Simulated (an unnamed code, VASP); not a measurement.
## NaCl in two plane-wave programs

One calculation is typed for both programs; each brings its own data sets and cutoff. How far apart do they land? The cell comes out of the VASP series on this material, whose earlier steps may have relaxed, scaled or displaced it; both programs get it as it stands.

Program: the unnamed code. Level of theory: plane waves, with VASP 6.6.1 beside it; zone-centre phonons at PBEsol. Results are calculated unless marked as measured.

**1. Set-up**

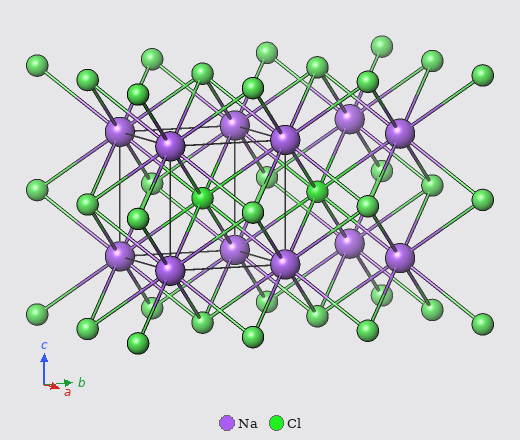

The starting structure, seen slightly off an axis (sodium purple, chlorine green). 1×2×1 cells are drawn. Some periodic images of atoms are drawn too.

**2. The unnamed code: zone-centre phonons, PBEsol**

The unnamed code runs on its default PAW (the set named soft_2) files.

Second derivatives magnify differences that forces hide, and they need a tight electronic threshold.

input.yaml reads:

```yaml
crystal:
  lattice:
    - [3.50219, 0.0, 0.0]
    - [0.0, 3.50219, 0.0]
    - [0.0, 0.0, 3.50219]
  atoms:
    - { symbol: Na, position: [0.0, 0.0, 0.0] }
    - { symbol: Cl, position: [0.5, 0.5, 0.5] }
hamiltonian:
  xc: pbesol
  pseudopotentials: { kind: paw }
kpoints:
  mp_grid: { grid: [12, 12, 12] }
scf:
  occupations: { method: fixed }
phonons:
  method: dfpt
  qpoints: [[0, 0, 0]]
  dielectric: true
  rigid_motions: translations
```

Command:

```bash
$ dft run input.yaml --threads 4 --pin off --max-ram 9216MiB --backend cpu --events-out ev --progress --plain --runs-dir out
```

Numbers of over 12 decimals in the logs are rounded to 6 here.

The log of the run:

```text
Engine: dft, aarch64-unknown-linux-gnu
Pseudopotentials: kind: paw
Pseudopotential: Na, paw, valence charge 9, recommended cutoff 420 eV (normal), Na.paw
Pseudopotential: Cl, paw, valence charge 7, recommended cutoff 420 eV (normal), Cl.paw
Functional definition: PBEsol
  exchange = pbesol_x
  correlation = pbesol_c
Crystal: 2 atoms, lattice volume = 42.956 Å³
Basis set: ecut = 420 eV, 847 PW (Γ), exchange–correlation on 48×48×48 points (8 copies of the dense FFT grid, shifted against one another)
Bands: 12, of which v1, the nominal top of the filled ones, is band 8 counted from 1 (7 counted from 0)
Symmetry: 48 space group operations
k-points: 196 of 1728 (irreducible under 8 space group operations, time reversal used)
Non-local potential: Na, projectors of the file, l = 0: 3, l = 1: 2, l = 2: 1
Non-local potential: Cl, projectors of the file, l = 0: 2, l = 1: 2, l = 2: 2
PAW form: soft (Blöchl's): semilocal exchange-correlation on the pseudo side does not see the compensation charge
PAW frozen core: Na, regenerated for the run's functional, and the local potential with it (the file was generated under x = pbe(κ = 0.804, μ = 0.219515), c = pbe(β = 0.066725))
PAW frozen core: Cl, regenerated for the run's functional, and the local potential with it (the file was generated under x = pbe(κ = 0.804, μ = 0.219515), c = pbe(β = 0.066725))
PAW one-centre angular grid: Na, 110 points (default); XC on 64 Gauss nodes
PAW one-centre angular grid: Cl, 110 points (default); XC on 64 Gauss nodes
Initial density: superposition of atomic densities (neutral atoms: chi_scale 0, normalization atom), corrected by the library's trained network
Initial wavefunctions: pseudopotential atomic-orbital guess
Functional: x = pbesol(κ = 0.804, μ = 0.123457), c = pbesol(β = 0.046)
SCF iter   1: F=—  HF=-2540.012645 eV  |F-HF|=—  |Δ(HF+E_count)|=         —  Δρ=3.16e-3  dr2=4.91e-3  ethr=1.77e-3  ⟨swp⟩=4.9  Hψ=11753  notcnv=0  defer=320
preconditioner: auto → none  [insulator: Δε(μ)=3.755 eV  Ē_g=13.226 eV  n_scr=6 (ndim 8)  ℏωp=16.0 eV  f_vac=0.013  ε∞_Penn≈2.5]
SCF iter   2: F=—  HF=-2540.009518 eV  |F-HF|=—  |Δ(HF+E_count)|=   3.13e-3  Δρ=1.31e-3  dr2=9.09e-4  ethr=3.07e-5  ⟨swp⟩=2.4  Hψ=5098  notcnv=0  defer=372
SCF iter   3: F=—  HF=-2540.009412 eV  |F-HF|=—  |Δ(HF+E_count)|=   1.06e-4  Δρ=7.67e-4  dr2=3.47e-4  ethr=5.68e-6  ⟨swp⟩=2.0  Hψ=3545  notcnv=0  defer=375
SCF iter   4: F=—  HF=-2540.009287 eV  |F-HF|=—  |Δ(HF+E_count)|=   1.25e-4  Δρ=1.30e-4  dr2=5.34e-6  ethr=2.17e-6  ⟨swp⟩=2.0  Hψ=3321  notcnv=0  defer=366
SCF iter   5: F=—  HF=-2540.009292 eV  |F-HF|=—  |Δ(HF+E_count)|=   4.77e-6  Δρ=5.56e-5  dr2=2.20e-6  ethr=3.34e-8  ⟨swp⟩=2.1  Hψ=3221  notcnv=0  defer=1
SCF iter   6: F=—  HF=-2540.009287 eV  |F-HF|=—  |Δ(HF+E_count)|=   4.75e-6  Δρ=2.01e-5  dr2=2.77e-7  ethr=1.37e-8  ⟨swp⟩=2.0  Hψ=2805  notcnv=0
SCF iter   7: F=—  HF=-2540.009287 eV  |F-HF|=—  |Δ(HF+E_count)|=   1.91e-7  Δρ=4.23e-6  dr2=1.16e-8  ethr=1.73e-9  ⟨swp⟩=2.0  Hψ=2893  notcnv=0
SCF iter   8: F=-2540.009287 eV  HF=-2540.009287 eV  |F-HF|=1.18e-11  |Δ(HF+E_count)|=   2.34e-9  Δρ=4.02e-7  dr2=6.43e-11  ethr=1.00e-12  ⟨swp⟩=5.5  Hψ=12801  notcnv=0
SCF 1 converged in 8 iterations: F = -2540.009287 eV  dr2 = 6.43e-11
  greatest PAW one-centre occupation: 0.999 electrons in one spin orbital (limit 2), on the Na atom at site 0 (counted from 0), in its partial waves of l = 0
DFPT response loops at Γ: preconditioner auto → none (the input reference at scf.mixing.eps_inf says where Resta's filter doesn't serve); β = 0.50; Broyden in place of MSR1
SCF converged after 8 iterations
Free energy (F): -2540.009287 eV
Harris-Foulkes:  -2540.009287 eV  (|F-HF|=1.18e-11)
Internal energy: -2540.009287 eV  (E = F + TS)
E sigma→0 (E₀):  -2540.009287 eV
Fermi energy:    2.285671 eV
--- Per-component energies (eV) ---
  E_band       = -228.634066
  E_kinetic    = 282.131234
  E_local      = -1474.194550  (includes V_loc(G=0)·N_el)
  E_nonlocal   = 144.649895
  E_hartree    = 513.415085
  E_xc         = -144.855013
  E_vxc        = -171.666949  (∫ρ·V_xc dr)
  E_paw        = -895.281162  (= ΣΔE_a)
  E_vpaw       = -36.383940  (= ΣTr[D̂ρ^β])
  E_aug_tail   = 0.000071  (compensation charges beyond the density's cutoff)
  E_ewald      = -966.007972
  E_core_change = 0.133126  (= ΣΔE_core)
  E_smearing   = -0.000000  (= −TS)
  E_closure    = 0.000000  (closes the sum)
  Σ components = -2540.009287   (vs F -2540.009287, Δ=0.00e0)
--- Band table (eV; the first three rows and the last of 196) ---
  k-point 0: bands = [... 4 lower, -11.0828, 1.7857, 1.7857, 1.7857, 6.1254, 10.6325, 10.6325, 17.7826]
  k-point 1: bands = [... 4 lower, -11.0602, 1.5423, 1.8009, 1.8009, 6.3440, 10.7081, 10.7928, 16.8628]
  k-point 2: bands = [... 4 lower, -10.9973, 0.9733, 1.8430, 1.8430, 6.8598, 10.9325, 11.1767, 15.9176]
  k-point 195: bands = [... 4 lower, -10.1730, 0.4071, 0.4071, 0.4071, 9.2200, 9.2200, 9.2200, 13.9703]
--- Phonons (Γ-DFPT): 2 representative perturbations + reference, on 196 of 1728 k-points (Σ response iterations 6) ---
  k mesh reduced under 8 symmetry operations, with k and −k counted as one. Each operation leaves every solved perturbation unchanged. A smaller set is not considered because the run solves the response to a homogeneous field
  ASR residual: 1.432e-4 → 0.000e0 eV/Å²; symmetrization residual: 1.106e-7 eV/Å²
  ASR residual per site (eV/Å²): 1.43e-4 9.26e-5
  Γ frequencies (cm⁻¹): 0.00 0.00 0.00 74.07 74.07 74.07
  ε∞ (high-frequency dielectric tensor):
        2.750926    -0.000000    -0.000000
        0.000000     2.750926     0.000000
        0.000000     0.000000     2.750926
  ε⁰ (static dielectric tensor: ions relaxed, cell fixed):
       23.927724    -0.000000    -0.000000
       -0.000000    23.927724     0.000000
       -0.000000     0.000000    23.927724
  ε⁰ − ε∞ (ionic part):
       21.176798    -0.000000    -0.000000
       -0.000000    21.176798     0.000000
       -0.000000     0.000000    21.176798
  softest optical mode at Γ: 74.07 cm⁻¹; the repairs (sum rule, projections) moved no ω² at Γ by more than (1.30 cm⁻¹)²
  Born effective charges Z* (e; rows j = field, columns β = displacement):
    site 0:
         1.18936   -0.00000   -0.00000
        -0.00000    1.18936    0.00000
         0.00000    0.00000    1.18936
    site 1:
        -1.18936    0.00000    0.00000
         0.00000   -1.18936    0.00000
         0.00000    0.00000   -1.18936
  Z* charge neutrality: 1.044e-6 e pre-enforcement
  k-mesh period / interband length: 42.0 Å / 1.62 Å = 25.90 at k = (0.0000, 0.0000, 0.0000), direct gap 4.340 eV — 14 or more, which is no proof of convergence
  optical modes at Γ without the LO–TO term, one row a degenerate level:
      ω (cm⁻¹)  modes    IR ((D/Å)²/amu)
         74.07      3             7.0205
  optical modes at Γ + LO–TO along q̂ = [1.0000, 0.0000, 0.0000]:
      ω (cm⁻¹)  modes    IR ((D/Å)²/amu)
         74.07      2             4.6803
        218.46      1             2.3402
  optical modes at Γ + LO–TO along q̂ = [0.0000, 1.0000, 0.0000]:
      ω (cm⁻¹)  modes    IR ((D/Å)²/amu)
         74.07      2             4.6803
        218.46      1             2.3402
  optical modes at Γ + LO–TO along q̂ = [0.0000, 0.0000, 1.0000]:
      ω (cm⁻¹)  modes    IR ((D/Å)²/amu)
         74.07      2             4.6803
        218.46      1             2.3402
--- Phonons (arbitrary-q DFPT): 1 explicit q-point ---
  q = [0, 0, 0] (of the zone-centre solve; hermiticity 7.86e-7, symmetrization 1.08e-12): -0.00 0.00 0.00 74.07 74.07 74.07
  sum rule: each row above includes the acoustic sum rule's correction from the zone centre's row sums; it moved no ω² by more than (1.30 cm⁻¹)²
```

The job ended after 15 s (4 threads of Arm Neoverse N1, shared host; peak memory 0.58 GiB).

(Continued in part 2 of 2.)

[Lines on the potential files, build, host, timing and source positions are cut from VASP's logs without a mark.]

[Logs are printed without paths, hosts, clocks, repeated set-up lines and the standing remarks that a program may print on its own settings, such as how far it seeks lower states.]

[Hosts, paths, dates, database ids (printed as entryN), source tags and the programs' standing remarks are cut or masked in the printed files.]
